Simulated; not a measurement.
# CH3FNP: one molecule under many settings, part 2 of 2

Gaussian basis; the settings change from run to run. The steps go on from the part before.

## 6. wB97M-V/ANO-RCC-VTZP

Set apart from the defaults: density fitting with def2-universal-jkfit, a grid of angular degree 11.

in.yaml

```yaml
crystal:
  periodic: [false, false, false]
  atoms:
    - {symbol: F, position_ang: [-0.870874, -2.286492, 0.286523]}
    - {symbol: C, position_ang: [-0.152608, -1.173912, 0.379049]}
    - {symbol: N, position_ang: [-0.443825, -0.177221, -0.304342]}
    - {symbol: P, position_ang: [0.583493, 1.211897, -0.081704]}
    - {symbol: H, position_ang: [0.659453, -1.300993, 1.101121]}
    - {symbol: H, position_ang: [0.752884, 1.498277, -1.462588]}
    - {symbol: H, position_ang: [-0.467223, 2.160443, 0.036142]}
basis:
  gaussian: {orbitals: ANO-RCC-VTZP, fitting: {mean_field: def2-universal-jkfit}, final_grid: {core_spheres: 5, valence_spheres: 4, degree: 11}}
hamiltonian: {xc: {name: wB97M-V}}
```

Command:

```bash
> dft run in.yaml --threads 2 --pin off --events-out ev --progress --plain --max-ram 4352MiB
```

Log:

```text
Functional definition: wB97M-V
  name "wB97M-V"
  cite "Mardirossian & Head-Gordon, J. Chem. Phys. 144, 214110 (2016) doi:10.1063/1.4952647"
  cite "Becke, J. Chem. Phys. 107, 8554 (1997) doi:10.1063/1.475007"
  cite "Vydrov & Van Voorhis, J. Chem. Phys. 133, 244103 (2010) doi:10.1063/1.3521275"
  # Of w^i u^j: cxij and so on, Table III.
  parameter omega = 0.3/bohr
  parameter cx = 0.15
  parameter cx01 = 1.007
  parameter cx10 = 0.259
  parameter css00 = 0.443
  parameter css04 = -1.437
  parameter css10 = -4.535
  parameter css20 = -3.390
  parameter css43 = 4.278
  parameter cos00 = 1.000
  parameter cos10 = 1.358
  parameter cos20 = 2.924
  parameter cos21 = -8.812
  parameter cos60 = -1.390
  parameter cos61 = 9.142
  parameter b = 6.0
  parameter c = 0.01
  gx(w, u) = 1 - cx + cx01*u + cx10*w
  gss(w, u) = css00 + css04*u^4 + css10*w + css20*w^2 + css43*w^4*u^3
  gos(w, u) = cos00 + cos10*w + (cos20 + cos21*u)*w^2 + (cos60 + cos61*u)*w^6
  exchange = spin_sum(e_x_unif_sr(omega)*gx(b97_w, b97_u_x)) + cx*exact_x_sr(omega) + exact_x_lr(omega)
  correlation = spin_sum(e_c_pw_mod_same_spin*gss(b97_w, b97_u_same))
      + integral(e_c_pw_mod_opposite_spin*gos(b97_w_opposite, b97_u_opposite)) + vv10(b, c)
411 factors; integrals over basis functions are off by at most 5.9e-1 eV
411 factors; integrals over basis functions are off by at most 3.6e-4 eV
mean field evaluation 1: about -14603.7636 eV, gradient 4.3e1 eV
mean field evaluation 2: about -14602.8528 eV, gradient 4.8e1 eV
mean field evaluation 4: about -14607.1117 eV, gradient 2.5e0 eV
mean field evaluation 8: about -14607.1370 eV, gradient 9.0e-2 eV
mean field evaluation 16: about -14607.1371 eV, gradient 2.4e-5 eV
mean field -14607.13707003 eV, -536.8023862506 hartree, gradient 2.4e-5 eV, S^2 0.000000; 0 other end points of the search recorded, 0 dependent functions left out
reference -14607.13715778 eV, -536.8023894754 hartree; 20, 20 occupied and 146, 146 virtual orbitals, 411 factors
Total energy: -14607.13715778 eV, -536.8023894754 hartree
Relativity: scalar
```

Wall time 2.8 s (2 threads of INTEL XEON PLATINUM 8581C at 2.30GHz, shared host).

## 7. B97/cc-pVDZ

This run has density fitting with def2-universal-jkfit.

Changes to in.yaml since step 6:

```diff
@@ -11,3 +11,3 @@
 basis:
-  gaussian: {orbitals: ANO-RCC-VTZP, fitting: {mean_field: def2-universal-jkfit}, final_grid: {core_spheres: 5, valence_spheres: 4, degree: 11}}
-hamiltonian: {xc: {name: wB97M-V}}
+  gaussian: {orbitals: cc-pVDZ, fitting: {mean_field: def2-universal-jkfit}}
+hamiltonian: {xc: {name: B97}}
```

The command is unchanged.

Log:

```text
Functional definition: B97
  name "B97"
  cite "Becke, J. Chem. Phys. 107, 8554 (1997) doi:10.1063/1.475007"
  parameter cx = 0.1943
  parameter cx0 = 0.8094
  parameter cx1 = 0.5073
  parameter cx2 = 0.7481
  parameter css0 = 0.1737
  parameter css1 = 2.3487
  parameter css2 = -2.4868
  parameter cos0 = 0.9454
  parameter cos1 = 0.7471
  parameter cos2 = -4.5961
  exchange = spin_sum(e_x_unif_s*poly(b97_u_x, cx0, cx1, cx2)) + cx*exact_x
  correlation = spin_sum(e_c_pw_same_spin*poly(b97_u_same, css0, css1, css2))
      + integral(e_c_pw_opposite_spin*poly(b97_u_opposite, cos0, cos1, cos2))
411 factors; integrals over basis functions are off by at most 3.8e-1 eV
mean field evaluation 1: about -14574.2605 eV, gradient 4.2e1 eV
mean field evaluation 2: about -14566.4459 eV, gradient 7.0e1 eV
mean field evaluation 4: about -14577.7575 eV, gradient 3.7e0 eV
mean field evaluation 8: about -14577.7801 eV, gradient 7.1e-2 eV
mean field -14577.78008948 eV, -535.7235371143 hartree, gradient 2.0e-5 eV, S^2 0.000000; 0 other end points of the search recorded, 0 dependent functions left out
reference -14577.78010580 eV, -535.7235377139 hartree; 20, 20 occupied and 55, 55 virtual orbitals, 411 factors
Total energy: -14577.78010580 eV, -535.7235377139 hartree
```

Wall time 0.95 s (2 threads of INTEL XEON PLATINUM 8581C at 2.30GHz, shared host).

## 8. HSE06/6-31G

This run has multiplicity 3, coordinates scaled by 1.05, the search for lower states set to off.

in.yaml

```yaml
crystal:
  periodic: [false, false, false]
  atoms:
    - {symbol: F, position_ang: [-0.914417, -2.400817, 0.300849]}
    - {symbol: C, position_ang: [-0.160239, -1.232608, 0.398001]}
    - {symbol: N, position_ang: [-0.466017, -0.186082, -0.319560]}
    - {symbol: P, position_ang: [0.612668, 1.272492, -0.085789]}
    - {symbol: H, position_ang: [0.692425, -1.366042, 1.156177]}
    - {symbol: H, position_ang: [0.790528, 1.573191, -1.535718]}
    - {symbol: H, position_ang: [-0.490584, 2.268465, 0.037949]}
basis:
  gaussian: {orbitals: 6-31G}
magnetization: {spin_polarized: true, initial_magnetization: 2}
hamiltonian: {xc: {name: HSE06}}
scf: {lower_state_search: off}
```

Launched as before.

Log:

```text
Functional definition: HSE06
  name "HSE06"
  cite "Heyd, Scuseria & Ernzerhof, J. Chem. Phys. 118, 8207 (2003) doi:10.1063/1.1564060"
  cite "Krukau, Vydrov, Izmaylov & Scuseria, J. Chem. Phys. 125, 224106 (2006) doi:10.1063/1.2404663"
  cite "Heyd & Scuseria, J. Chem. Phys. 120, 7274 (2004) doi:10.1063/1.1668634"
  cite "Ernzerhof & Perdew, J. Chem. Phys. 109, 3313 (1998) doi:10.1063/1.476928"
  cite "Perdew, Burke & Ernzerhof, Phys. Rev. Lett. 77, 3865 (1996) doi:10.1103/PhysRevLett.77.3865"
  parent pbe
  parameter a = 0.25
  parameter omega = 0.11/bohr
  # The whole range is PBE's own exchange, as in plane waves. The composition of these papers is wPBEh.
  exchange = pbe_x - a*pbe_x_sr(omega) + a*exact_x_sr(omega)
  correlation = pbe_c
these checks for a lower state are left out or cut short: stability, starts, cluster_reference, orbital_swaps, neighbouring_geometries, increment
570 factors; integrals over basis functions are off by at most 2.6e-4 eV
80 factors; integrals over basis functions are off by at most 5.3e-7 eV
mean field evaluation 1: about -14555.5734 eV, gradient 3.6e1 eV
mean field evaluation 2: about -14480.3786 eV, gradient 1.0e2 eV
mean field evaluation 4: about -14562.4807 eV, gradient 1.1e1 eV
mean field evaluation 8: about -14563.3383 eV, gradient 6.0e-1 eV
mean field evaluation 16: about -14563.3406 eV, gradient 5.8e-4 eV
mean field -14563.34056894 eV, -535.1928945218 hartree, gradient 6.2e-6 eV, S^2 2.009470; 0 other end points of the search recorded, 0 dependent functions left out
reference -14563.34059355 eV, -535.1928954262 hartree; 21, 19 occupied and 25, 27 virtual orbitals, 570 factors
Total energy: -14563.34059355 eV, -535.1928954262 hartree
Checks for a lower state left out: stability, starts, cluster_reference, orbital_swaps, neighbouring_geometries, increment
```

Run time: 0.7 s. Hardware: 2 threads of INTEL XEON PLATINUM 8581C at 2.30GHz, shared host.

⟨S²⟩ 2.009.

## 9. r2SCANh/x2c-TZVPPall

This run has atoms shaken by 0.15 Å, D4 dispersion.

in.yaml

```yaml
crystal:
  periodic: [false, false, false]
  atoms:
    - {symbol: F, position_ang: [-0.921577, -2.387231, 0.265673]}
    - {symbol: C, position_ang: [-0.131192, -1.245281, 0.211836]}
    - {symbol: N, position_ang: [-0.313164, -0.213134, -0.263374]}
    - {symbol: P, position_ang: [0.418871, 1.120628, -0.051015]}
    - {symbol: H, position_ang: [0.700964, -1.311703, 0.995517]}
    - {symbol: H, position_ang: [0.636780, 1.618384, -1.520267]}
    - {symbol: H, position_ang: [-0.654511, 2.037981, -0.017698]}
basis:
  gaussian: {orbitals: x2c-TZVPPall}
hamiltonian: {xc: {name: r2SCANh}, dispersion: d4}
```

Same command.

Log:

```text
Functional definition: r2SCANh
  name "r2SCANh"
  cite "Bursch, Neugebauer, Ehlert & Grimme, J. Chem. Phys. 156, 134105 (2022) doi:10.1063/5.0086040"
  cite "Furness, Kaplan, Ning, Perdew & Sun, J. Phys. Chem. Lett. 11, 8208 (2020) doi:10.1021/acs.jpclett.0c02405"
  cite "Furness, Kaplan, Ning, Perdew & Sun, J. Phys. Chem. Lett. 11, 9248 (2020) doi:10.1021/acs.jpclett.0c03077"
  parent r2scan
  parameter a = 0.1
  parameter k0 = 0.174
  parameter k1 = 0.065
  parameter a1 = 4.9479
  exchange = (1 - a)*r2scan_x(k0 = k0, k1 = k1, a1 = a1) + a*exact_x
  correlation = r2scan_c
962 factors; their error is unknown
mean field evaluation 1: about -14598.4286 eV, gradient 5.6e1 eV
mean field evaluation 2: about -14589.9822 eV, gradient 8.0e1 eV
mean field evaluation 4: about -14603.8289 eV, gradient 6.2e0 eV
mean field evaluation 8: about -14603.8976 eV, gradient 1.8e-1 eV
mean field evaluation 16: about -14603.9039 eV, gradient 1.8e-4 eV
mean field -14603.90388424 eV, -536.6835688641 hartree, gradient 5.0e-5 eV, S^2 0.000000; 0 other end points of the search recorded, 0 dependent functions left out
reference -14603.90389272 eV, -536.6835691759 hartree; 20, 20 occupied and 157, 157 virtual orbitals, 962 factors
Total energy: -14603.93457449 eV, -536.6846967100 hartree
Relativity: scalar
```

Run time: 2.2 s. Hardware: 2 threads of INTEL XEON PLATINUM 8581C at 2.30GHz, shared host.

## 10. The runs in one table

```csv
level,charge,multiplicity,geometry,functions,energy (eV),time
B2GP-PLYP/cc-pVTZ-DK,0,1,shaken,166,-14597.705,1.6 s
wB97X/6-31G*,0,3,relaxed,70,-14573.523,19 s
B2PLYP/STO-3G,0,1,"relaxed, point charge",27,-14391.721,0.65 s
MP2/def2-TZVPD,0,1,relaxed,184,-14559.709,5.5 s
wB97M-V/ANO-RCC-VTZP,0,1,relaxed,166,-14607.137,2.8 s
B97/cc-pVDZ,0,1,relaxed,75,-14577.780,0.95 s
HSE06/6-31G,0,3,scaled,46,-14563.341,0.7 s
r2SCANh/x2c-TZVPPall,0,1,shaken,177,-14603.935,2.2 s
```

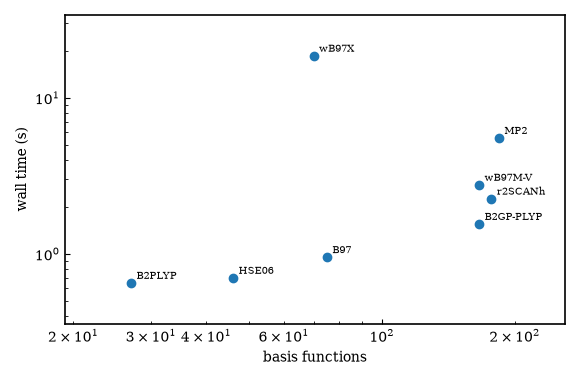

Wall time against the number of basis functions (shared host).

## 11. Summary of results

The summary covers parts 1 to 2.

| quantity | value |
| --- | --- |
| runs | 8 |
| quickest | B2PLYP/STO-3G, 0.65 s |
| slowest | wB97X/6-31G*, 19 s |
| spread of total energies, same state and geometry | 47.4 eV |

wB97X/6-31G* took 28 times as long as B2PLYP/STO-3G. The jobs differ in tasks and options as well as level. The totals spread over 47 eV; they can't be compared across methods or bases. Some of these runs are scalar-relativistic and others not, which shifts the totals of all-electron atoms past neon by eV; core potentials, where a basis has them, take the core out of the total altogether. At the PBE0-D4/def2-TZVP geometry and in the same state, runs without warnings or point charges leave forces up to 0.73 eV/Å (MP2/def2-TZVPD).

Hardware for the timed runs behind this: 2 threads of Intel Xeon Platinum 8581C. The machines were shared, and the program was a development build.
